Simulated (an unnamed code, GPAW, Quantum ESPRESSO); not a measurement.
# Angle-resolved view of bilayer T-TaS2, part 2 of 9

Wanted: the bands by layer, the work function or ionisation potential, and valence spectra of bilayer T-TaS2. The plain 1×1 cell leaves out the charge-density wave that the real sheet forms.

unnamed code, Quantum ESPRESSO 7.5 and GPAW 26.7.0; DFT, PBE, plane-wave PAW, default files, scalar-relativistic (the session's first sound run).

So far. Step 2 (The crystal that the slab is cut from): At the Fermi level the DOS is 1.77 states/eV a cell, and on the broadened curves Ta 5d holds 70 % of the total there.

### Step 3. Relaxation

System of this step: TaS2. The cell holds 6 atoms: 4 S and 2 Ta. Its edges and angles: a = 3.350 Å, b = 3.350 Å, c = 23.790 Å, α = 90.0°, β = 90.0°, γ = 120.0°. It derives from TaS2. How the cell was made: sheets cut from a layered crystal; 2 sheets. Regions: L1, 1 atom (1 S); L2, 1 atom (1 Ta); L3, 1 atom (1 S); rest, 3 atoms (2 S and 1 Ta). Vacuum lies along c.

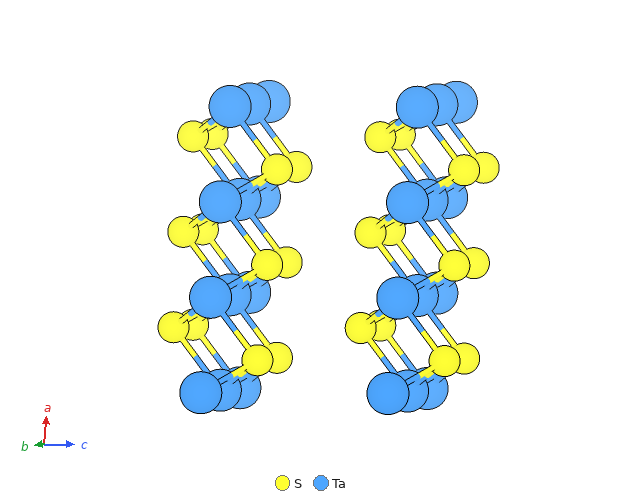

The cell of this step (sulfur yellow, tantalum blue). 3×2×1 cells are drawn. Some periodic images of atoms are drawn too.

The cut or typed positions aren't at rest, and spectra shift with geometry, so the relaxation comes first. A dispersion term is on, which sets the spacing of the sheets.

Input file input.yaml:

```yaml
crystal:
  lattice:
    - [3.35, 0.0, 0.0]
    - [-1.675, 2.901185103, 0.0]
    - [0.0, 0.0, 23.79]
  atoms:
    - { symbol: S, position: [0.333333333, 0.666666667, 0.684741488] }
    - { symbol: Ta, position: [0.0, 0.0, 0.623160992] }
    - { symbol: S, position: [0.666666667, 0.333333333, 0.561580496] }
    - { symbol: S, position: [0.333333333, 0.666666667, 0.438419504] }
    - { symbol: Ta, position: [0.0, 0.0, 0.376839008] }
    - { symbol: S, position: [0.666666667, 0.333333333, 0.315258512] }
kpoints:
  mp_grid: { grid: [6, 6, 1] }
scf:
  occupations: { method: fermi_dirac, width: 0.02 }
  n_extra_bands: 8
hamiltonian:
  xc: pbe
  pseudopotentials: { kind: paw }
  dispersion: d3bj
output:
  forces: true
  write_potential: true
  volumetric_format: []
relax:
  f_tol: 0.03
  max_steps: 45
```

The run is started by

```console
$ dft run input.yaml --threads 4 --pin off --max-ram 12288MiB --backend cpu --events-out ev --progress --plain --runs-dir out
```

Numbers of over 12 decimals in the logs are rounded to 6 here.

The program printed:

```text
[...]
Crystal: 6 atoms, lattice volume = 231.214 Å³
Basis set: ecut = 420 eV, 4567 PW (Γ), exchange–correlation on 48×48×320 points (8 copies of the dense FFT grid, shifted against one another)
Bands: 33, of which v1, the nominal top of the filled ones, is band 25 counted from 1 (24 counted from 0)
Symmetry: 12 space group operations
[...]
k-points: 7 of 36
[...]
SCF iter   1: F=—  HF=-23480.799431 eV  |F-HF|=—  |Δ(HF+E_count)|=         —  Δρ=2.72e-3  dr2=2.52e-2  ethr=1.77e-3  ⟨swp⟩=8.7  Hψ=1267  notcnv=0
[...]
SCF iter   6: F=-23480.792547 eV  HF=-23480.792547 eV  |F-HF|=2.72e-8  |Δ(HF+E_count)|=   1.65e-6  Δρ=9.60e-6  dr2=4.60e-7  ethr=8.45e-9  ⟨swp⟩=10.0  Hψ=2064  notcnv=0
SCF 1 converged in 6 iterations: F = -23480.792547 eV  dr2 = 4.60e-7
[...]
relax step   1: F+E_penalty+E_count = -23480.79254712 eV  Δ(F+E_penalty+E_count) = +0.000e0 eV  max|allowed force component| = 1.074e0 eV/Å  Δτ_max = 0.0000 Å  (6 SCF iters, dr2 threshold 2.25e-5 eV, accepted)
[...]
iter 1 solved again at ethr=6.73e-4 eV; its pass at ethr=3.10e-3 eV (dr2=3.36e-1 eV) is discarded
[...]
SCF iter   6: F=-23480.926098 eV  HF=-23480.926151 eV  |F-HF|=5.27e-5  |Δ(HF+E_count)|=   4.61e-5  Δρ=8.65e-5  dr2=6.86e-5  ethr=1.44e-7  ⟨swp⟩=11.6  Hψ=2274  notcnv=0
SCF 2 converged in 6 iterations: F = -23480.926098 eV  dr2 = 6.86e-5
relax step   2: F+E_penalty+E_count = -23480.92609815 eV  Δ(F+E_penalty+E_count) = -1.336e-1 eV  max|allowed force component| = 4.920e-1 eV/Å  Δτ_max = 0.1923 Å  (6 SCF iters, dr2 threshold 7.21e-5 eV, accepted)
SCF iter   1: F=—  HF=-23480.958719 eV  |F-HF|=—  |Δ(HF+E_count)|=         —  Δρ=2.91e-3  dr2=2.25e-2  ethr=8.15e-4  ⟨swp⟩=4.1  Hψ=584  notcnv=0  defer=16
[...]
SCF iter   6: F=-23480.953826 eV  HF=-23480.953828 eV  |F-HF|=1.03e-6  |Δ(HF+E_count)|=   6.92e-6  Δρ=2.71e-5  dr2=2.68e-6  ethr=3.03e-8  ⟨swp⟩=13.1  Hψ=2097  notcnv=0
SCF 3 converged in 6 iterations: F = -23480.953826 eV  dr2 = 2.68e-6
  Residual-converged pass: ⟨swp⟩=1.0  Hψ=259  notcnv=0  max |occ|·‖R‖ = 6.7e-9 eV (tolerance 1.0e-8 eV)  dr2=2.68e-6  dr2_onsite=3.41e-8  max |Δocc| = 3.1e-10
relax step   3: F+E_penalty+E_count = -23480.95382650 eV  Δ(F+E_penalty+E_count) = -2.773e-2 eV  max|allowed force component| = 4.739e-2 eV/Å  Δτ_max = 0.0687 Å  (6 SCF iters, dr2 threshold 1.51e-5 eV, accepted)
SCF iter   1: F=—  HF=-23480.954499 eV  |F-HF|=—  |Δ(HF+E_count)|=         —  Δρ=6.83e-4  dr2=9.02e-4  ethr=2.23e-5  ⟨swp⟩=3.1  Hψ=534  notcnv=0  defer=16
[...]
SCF iter   7: F=-23480.954122 eV  HF=-23480.954122 eV  |F-HF|=1.57e-8  |Δ(HF+E_count)|=   7.02e-8  Δρ=1.88e-6  dr2=5.87e-8  ethr=2.00e-10  ⟨swp⟩=11.0  Hψ=1762  notcnv=0
SCF 4 converged in 7 iterations: F = -23480.954122 eV  dr2 = 5.87e-8
relax step   4: F+E_penalty+E_count = -23480.95412168 eV  Δ(F+E_penalty+E_count) = -2.952e-4 eV  max|allowed force component| = 3.153e-3 eV/Å  Δτ_max = 0.0123 Å  (7 SCF iters, accepted)
NSCF: frozen V_eff on 7 k-points
the band table was solved once a step of the walk had ended and its energy, with any forces and stress, was formed, with the checks that follow a solve (1396 applications of the Hamiltonian). They found nothing against the state; the energy, forces and stress were not computed again (output.eigenvalues in the input reference)
WARN: The input density's exchange-correlation potential varies sharply where the density is thin. Do not read a vacuum level from v_tot or v_xc, or from such a field of the output density. On a cell that repeats whose density bears no net charge and no dipole along the vacuum's axis use v_es (v_loc + v_h of the components); under efield.dipole_correction with no amplitude use v_es + v_field, which holds any external [...]
SCF converged after 7 iterations
Free energy (F): -23480.954122 eV
[...]
Internal energy: -23480.941717 eV  (E = F + TS)
E sigma→0 (E₀):  -23480.947919 eV
Entropy (-TS):   -0.012405 eV (-2.067 meV/atom)
Fermi energy:    2.709630 eV
[...]
--- Forces (eV/Å), atoms counted from 1 ---
  atom   1  S      0.00000000     0.00000000     0.00315316
  atom   2  Ta    -0.00000000     0.00000000    -0.00036776
  atom   3  S     -0.00000000    -0.00000000     0.00161883
  atom   4  S      0.00000000     0.00000000    -0.00161883
  atom   5  Ta     0.00000000    -0.00000000     0.00036776
  atom   6  S     -0.00000000    -0.00000000    -0.00315316
  max |Σ_I F_I| component: 8.67e-19 eV/Å
--- Band table (eV; the first three rows and the last of 7) ---
  k-point 0: bands = [... 21 lower, 1.8859, 2.0113, 2.0113, 2.8290, 2.8290, 2.8521, 2.8521, 2.9318, ... 4 higher]
  k-point 1: bands = [... 21 lower, 0.9462, 1.0458, 1.0869, 2.5406, 2.6823, 3.7402, 3.8530, 3.8945, ... 4 higher]
  k-point 2: bands = [... 21 lower, 0.4517, 0.5620, 0.7489, 1.7503, 1.9814, 4.6811, 4.7037, 4.7872, ... 4 higher]
  k-point 6: bands = [... 21 lower, -0.8488, -0.8488, -0.5630, 4.1225, 4.1225, 4.1298, 4.1685, 4.5581, ... 4 higher]
--- Relaxed structure (4 steps of the walk, 4 accepted, 0 SCFs on fresh bases) ---
  F+E_penalty+E_count = -23480.95412168 eV   max|allowed force component| = 3.153e-3 eV/Å
  atoms:
    - { symbol: S, position: [0.333333, 0.666667, 0.684942] }
    - { symbol: Ta, position: [0, 0, 0.620297] }
    - { symbol: S, position: [0.666667, 0.333333, 0.555870] }
    - { symbol: S, position: [0.333333, 0.666667, 0.444130] }
    - { symbol: Ta, position: [0, 0, 0.379703] }
    - { symbol: S, position: [0.666667, 0.333333, 0.315058] }
```

The job ended after 2.7 s (4 threads of AMD EPYC 9R14 (Zen 4), shared host; peak memory 0.66 GiB; 8.7 s of CPU time).

Step by step:

```
step  energy less that of the first step (eV)  largest force component (eV/Å)
   1                                   0.0000                          1.0740
   2                                  -0.1336                          0.4920
   3                                  -0.1613                          0.0474
   4                                  -0.1616                          0.0032
```

Forces are held to the 12 operations that the run works with; a distortion that breaks them can't arise in this run.

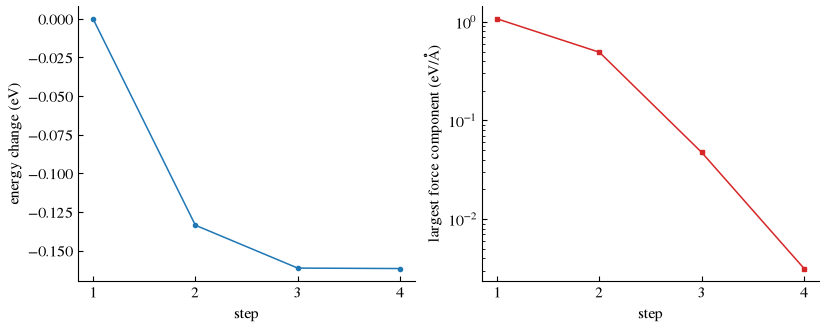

Energy and largest force along the relaxation.

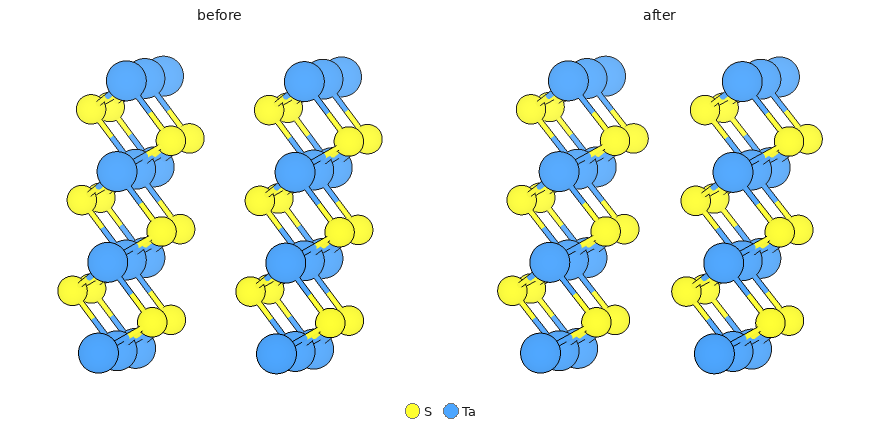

Before and after, at one scale.

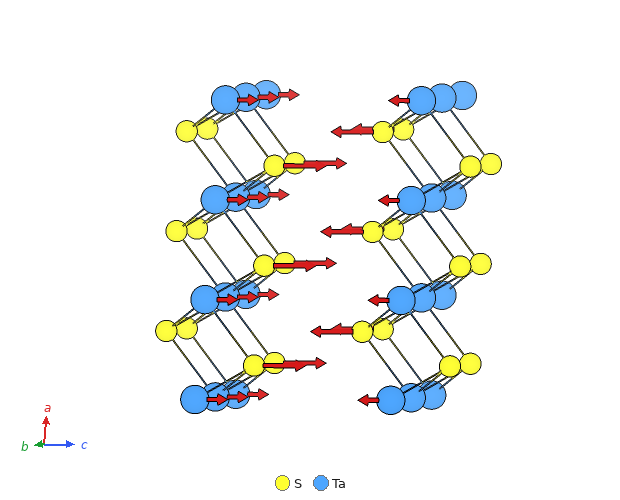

Displacements in the relaxation, exaggerated; the longest in the cell stands for 0.14 Å. 3×2×1 cells are drawn. Some periodic images of atoms are drawn too.

The atoms that moved most (Å):

```
atom     dx     dy      dz  length
  S4  0.000  0.000   0.136   0.136
  S3  0.000  0.000  -0.136   0.136
 Ta5  0.000  0.000   0.068   0.068
 Ta2  0.000  0.000  -0.068   0.068
```

The relaxed structure:

```cif
data_structure
_symmetry_space_group_name_H-M 'P 1'
_symmetry_Int_Tables_number 1
_cell_length_a 3.3500
_cell_length_b 3.3500
_cell_length_c 23.7900
_cell_angle_alpha 90.000
_cell_angle_beta 90.000
_cell_angle_gamma 120.000
_cell_volume 231.21
loop_
_atom_site_label
_atom_site_type_symbol
_atom_site_fract_x
_atom_site_fract_y
_atom_site_fract_z
_atom_site_occupancy
S1 S 0.33333 0.66667 0.68494 1
Ta2 Ta 0.00000 0.00000 0.62030 1
S3 S 0.66667 0.33333 0.55587 1
S4 S 0.33333 0.66667 0.44413 1
Ta5 Ta 0.00000 0.00000 0.37970 1
S6 S 0.66667 0.33333 0.31506 1
```

This step gave:

- free energy: -23480.9541 eV
- energy at zero smearing: -23480.9479 eV
- smearing term TS: 0.01240 eV
- Fermi energy: 2.710 eV
- work function, upper face: 5.073 eV
- work function, lower face: 5.073 eV

The relaxation ends 27 meV an atom lower, with a largest force component of 0.0032 eV/Å.

### Step 4. Layer-resolved bands, DOS and potential

The main run: bands along the zone's path, each state's share in the top and middle regions, the DOS and the planar potential.

Input file input.yaml:

```yaml
crystal:
  lattice:
    - [3.3500000002, 0.0, 0.0]
    - [-1.6750000001, 2.9011851028, 0.0]
    - [0.0, 0.0, 23.79]
  atoms:
    - { symbol: S, position: [0.3333333333, 0.6666666667, 0.6849417375] }
    - { symbol: Ta, position: [0.0, 0.0, 0.620296534] }
    - { symbol: S, position: [0.6666666667, 0.3333333333, 0.5558702503] }
    - { symbol: S, position: [0.3333333333, 0.6666666667, 0.4441297497] }
    - { symbol: Ta, position: [0.0, 0.0, 0.379703466] }
    - { symbol: S, position: [0.6666666667, 0.3333333333, 0.3150582625] }
kpoints:
  mp_grid: { grid: [12, 12, 1] }
scf:
  occupations: { method: fermi_dirac, width: 0.02 }
  n_extra_bands: 8
hamiltonian:
  xc: pbe
  pseudopotentials: { kind: paw }
output:
  forces: true
  write_potential: true
  volumetric_format: []
  efg: { contact_densities: true }
  dos:
    projected: true
    de: 0.05
    e_range: [-30, 12]
    method: { smearing: { sigma: 0.12, scheme: gaussian } }
  eigenstates:
    kpoints:
      - [0.33333333, 0.33333333, 0.0]
      - [0.31666667, 0.31666667, 0.0]
      - [0.3, 0.3, 0.0]
      - [0.28333333, 0.28333333, 0.0]
      - [0.26666667, 0.26666667, 0.0]
      - [0.25, 0.25, 0.0]
      # [... 40 more points ...]
      - [0.36666667, 0.26666667, 0.0]
      - [0.35, 0.3, 0.0]
    e_range: [-8.0, 6.0]
    unfold:
      supercell_matrix: [[1, 0, 0], [0, 1, 0], [0, 0, 1]]
      layers:
        axis: 3
        edges: [0.146921, 0.411916, 0.412016, 0.587983, 0.588083, 0.853079]
```

The program printed:

```text
[...]
Crystal: 6 atoms, lattice volume = 231.214 Å³
Basis set: ecut = 420 eV, 4567 PW (Γ), exchange–correlation on 48×48×320 points (8 copies of the dense FFT grid, shifted against one another)
Bands: 33, of which v1, the nominal top of the filled ones, is band 25 counted from 1 (24 counted from 0)
Symmetry: 12 space group operations
[...]
k-points: 19 of 144
[...]
SCF iter   1: F=—  HF=-23478.904781 eV  |F-HF|=—  |Δ(HF+E_count)|=         —  Δρ=1.47e-3  dr2=6.74e-3  ethr=1.77e-3  ⟨swp⟩=8.9  Hψ=3425  notcnv=0  defer=1
[...]
SCF iter   6: F=-23478.904633 eV  HF=-23478.904633 eV  |F-HF|=2.35e-8  |Δ(HF+E_count)|=   3.63e-7  Δρ=2.81e-6  dr2=2.09e-8  ethr=2.00e-10  ⟨swp⟩=18.2  Hψ=5705  notcnv=0
SCF 1 converged in 6 iterations: F = -23478.904633 eV  dr2 = 2.09e-8
[...]
WARN: The output density's exchange-correlation potential varies sharply where the density is thin. Do not read a vacuum level from v_tot or v_xc, or from such a field of the output density. On a cell that repeats whose density bears no net charge and no dipole along the vacuum's axis use v_es (v_loc + v_h of the components); under efield.dipole_correction with no amplitude use v_es + v_field, which holds any externa [...]
SCF converged after 6 iterations
Free energy (F): -23478.904633 eV
[...]
Internal energy: -23478.900065 eV  (E = F + TS)
E sigma→0 (E₀):  -23478.902349 eV
Entropy (-TS):   -0.004568 eV (-0.761 meV/atom)
Fermi energy:    2.674320 eV
[...]
--- Forces (eV/Å), atoms counted from 1 ---
  atom   1  S      0.00000000     0.00000000     0.17428575
  atom   2  Ta     0.00000000     0.00000000     0.04651202
  atom   3  S      0.00000000    -0.00000000     0.06073526
  atom   4  S     -0.00000000     0.00000000    -0.06073526
  atom   5  Ta    -0.00000000    -0.00000000    -0.04651202
  atom   6  S     -0.00000000    -0.00000000    -0.17428575
  max |Σ_I F_I| component: 1.23e-18 eV/Å
[...]
atom   1  S  V_zz =    -1.479485   η = 0.0000   by run symmetry: allowed
            electrostatic potential = -1628.565373 V   contact ρ = 19769.687546 e/Å³
  atom   2  Ta V_zz =   -17.246033   η = 0.0000   by run symmetry: allowed
            electrostatic potential = -14478.920926 V   contact ρ = 8154465.412702 e/Å³
  atom   3  S  V_zz =    -0.412954   η = 0.0000   by run symmetry: allowed
            electrostatic potential = -1628.466676 V   contact ρ = 19769.979424 e/Å³
  atom   4  S  V_zz =    -0.412954   η = 0.0000   by run symmetry: allowed
            electrostatic potential = -1628.466676 V   contact ρ = 19769.979424 e/Å³
  atom   5  Ta V_zz =   -17.246033   η = 0.0000   by run symmetry: allowed
            electrostatic potential = -14478.920926 V   contact ρ = 8154465.412702 e/Å³
  atom   6  S  V_zz =    -1.479485   η = 0.0000   by run symmetry: allowed
            electrostatic potential = -1628.565373 V   contact ρ = 19769.687546 e/Å³
--- Band table (eV; the first three rows and the last of 19) ---
  k-point 0: bands = [... 21 lower, 1.8743, 1.9996, 1.9996, 2.8144, 2.8144, 2.8375, 2.8375, 2.9187, ... 4 higher]
  k-point 1: bands = [... 21 lower, 1.2023, 1.4675, 1.5974, 2.8012, 2.9049, 3.2450, 3.2690, 3.2836, ... 4 higher]
  k-point 2: bands = [... 21 lower, 0.9339, 1.0391, 1.0746, 2.5268, 2.6686, 3.7279, 3.8398, 3.8813, ... 4 higher]
  k-point 18: bands = [... 21 lower, -0.8553, -0.8553, -0.5753, 4.1112, 4.1112, 4.1145, 4.1529, 4.5468, ... 4 higher]
```

Elapsed: 4.2 s, on 4 threads; peak memory 0.77 GiB.

This step gave:

* free energy: -23478.9046 eV
* energy at zero smearing: -23478.9023 eV
* smearing term TS: 0.004568 eV
* Fermi energy: 2.674 eV
* share of occupied states in no projected shell: 0.0112 of the occupied states in the window
* DOS at the Fermi level: 2.989 states/eV/cell
* work function, upper face: 5.117 eV
* work function, lower face: 5.117 eV

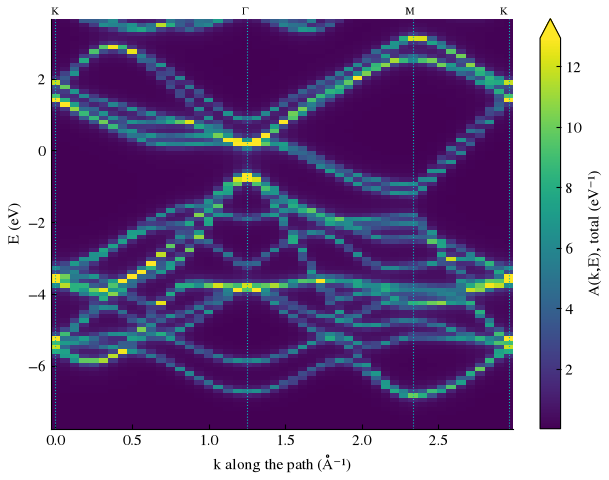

A(k,E), total over k along the path and E. Zero: Fermi level.

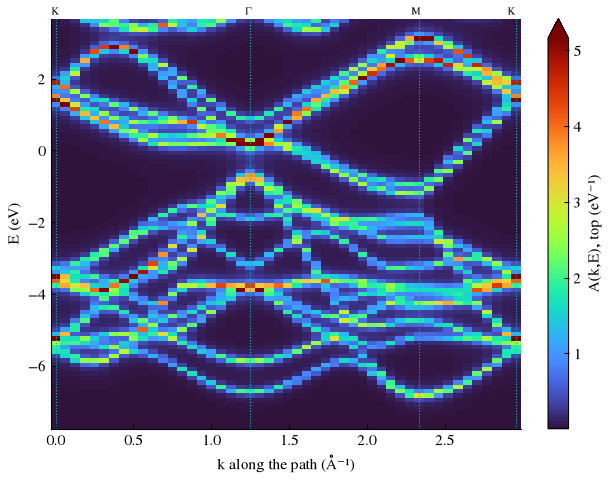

A(k,E), top over k along the path and E. Zero: Fermi level.

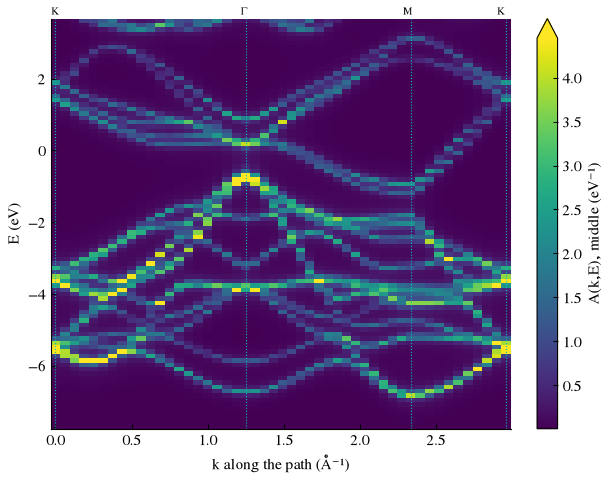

A(k,E), middle over k along the path and E. Zero: Fermi level.

Peaks of A(k,E) at the labelled points: for each region the eleven nearest the zero at most, each over 6 % of that point's highest, and the highest may be left out; weight and spread sum the levels within three half widths or 0.3 eV, so near peaks share levels. Peaks of the spectral function, the first 40 of 81 rows:

```
point  weight on  E (eV)  A (1/eV)  weight near the peak  rms spread of levels (eV)
    K      total   -5.62     7.876                     4                      0.101
    K      total   -5.46     14.76                     6                      0.139
    K      total   -5.32     10.65                     6                      0.139
    K      total   -5.24      14.4                     5                      0.103
    K      total   -3.68        20                     5                      0.078
    K      total   -3.54     14.38                     6                      0.157
    K      total   -3.26     6.812                     3                      0.132
    K      total    1.44     23.22                     4                      0.018
    K      total    1.88      12.8                     2                          0
    K        top   -5.62     1.771                 0.803                      0.115
    K        top   -5.46     2.364                 1.784                      0.137
    K        top   -5.24     6.535                 1.553                      0.087
    K        top   -3.68     6.254                 1.681                      0.079
    K        top   -3.54     5.271                  1.93                      0.143
    K        top   -3.26     1.772                 1.005                      0.121
    K        top    1.44     9.564                 1.655                      0.018
    K        top    1.88     5.151                 0.804                          0
    K     middle   -5.62     4.329                 2.391                      0.089
    K     middle   -5.46     10.02                  2.43                      0.093
    K     middle   -3.68     7.484                 1.636                      0.072
    K     middle   -3.54     3.834                 2.137                      0.177
    K     middle   -3.26     3.266                 0.989                       0.14
    K     middle    1.44     4.076                 0.688                      0.016
    K     middle    1.88     2.494                 0.391                          0
    Γ      total   -6.74     6.247                     1                          0
    Γ      total   -5.88     6.403                     1                          0
    Γ      total   -3.82     23.34                     4                      0.015
    Γ      total    -3.2     6.477                     1                          0
    Γ      total   -1.88     6.373                     1                          0
    Γ      total    -0.8      14.6                     4                      0.063
    Γ      total   -0.68     14.61                     4                      0.063
    Γ      total    0.16     25.45                     5                      0.039
    Γ      total    0.88     6.472                     1                          0
    Γ        top   -6.74     1.997                 0.319                          0
    Γ        top   -5.88     2.554                 0.399                          0
    Γ        top   -3.82      8.45                 1.448                      0.015
    Γ        top    -3.2     2.083                  0.32                          0
    Γ        top   -1.88     2.106                 0.331                          0
    Γ        top    -0.8     3.928                 1.078                      0.063
    Γ        top   -0.68     3.972                 1.078                      0.063
```

The DOS has structure finer than the step of the table below, so its rows give means over 2 eV, whole bins alone (the curve runs from -16.7 to 3.42 eV). Peaks (eV: height): total -13.1: 8.65, -5.3: 6.82, -3.9: 11.9, -2.5: 7.69; S 3p -5.3: 4.64, -3.9: 7.60, -2.5: 6.18; Ta 5d -3.9: 3.70, 1.6: 2.68, 2.3: 3.95, 2.8: 4.37; S 3s -13.1: 7.01; Ta 6s -14.6: 0.396, -14.3: 0.447, -13.9: 0.382, -13.5: 0.356.

* holds the states left over by the projection beside any projected weight of its own. DOS against E, zero at the Fermi level; means over each step; values in states/eV/cell:

```
E (eV)    total     S 3p   Ta 5d    S 3s   Ta 6s  Ta 6p*
   -14     2.63   0.0629   0.286    1.97   0.291  0.0185
   -12     1.36   0.0236   0.134    1.17  0.0220  0.0140
   -10        0        0       0       0       0       0
    -8  0.00189  0.00109  5.1e-4  1.8e-5  2.5e-4  1.8e-5
    -6     3.16     2.04   0.752   0.119   0.205  0.0504
    -4     5.76     3.81    1.59   0.180  0.0680   0.113
    -2     3.12     2.51   0.462  0.0601  0.0151  0.0696
     0     2.35    0.714    1.53  0.0257  0.0172  0.0682
     2     3.47    0.683    2.58  0.0138  0.0912  0.0946
```

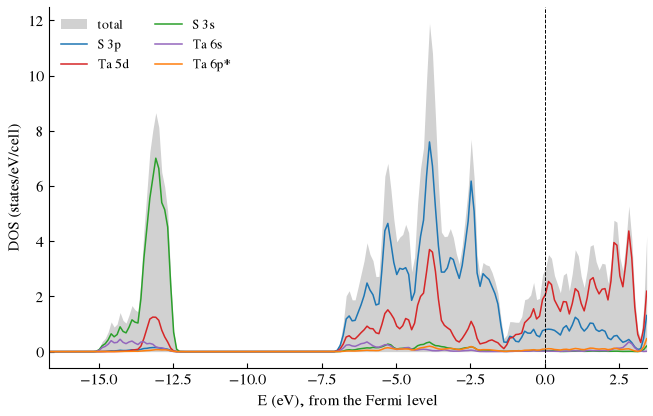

DOS, plotted against E.

[end of part 2 of 9]

[Logs are printed without paths, hosts, clocks, repeated set-up lines and the standing remarks that a program may print on its own settings, such as how far it seeks lower states.]

[Hosts, paths, dates, database ids (printed as entryN), source tags and the programs' standing remarks are cut or masked in the printed files.]

[Maps of the electrostatic potential energy from the unnamed code leave out the sawtooth potential of an applied field or a dipole correction, so their vacuum need not be flat; work functions include it.]
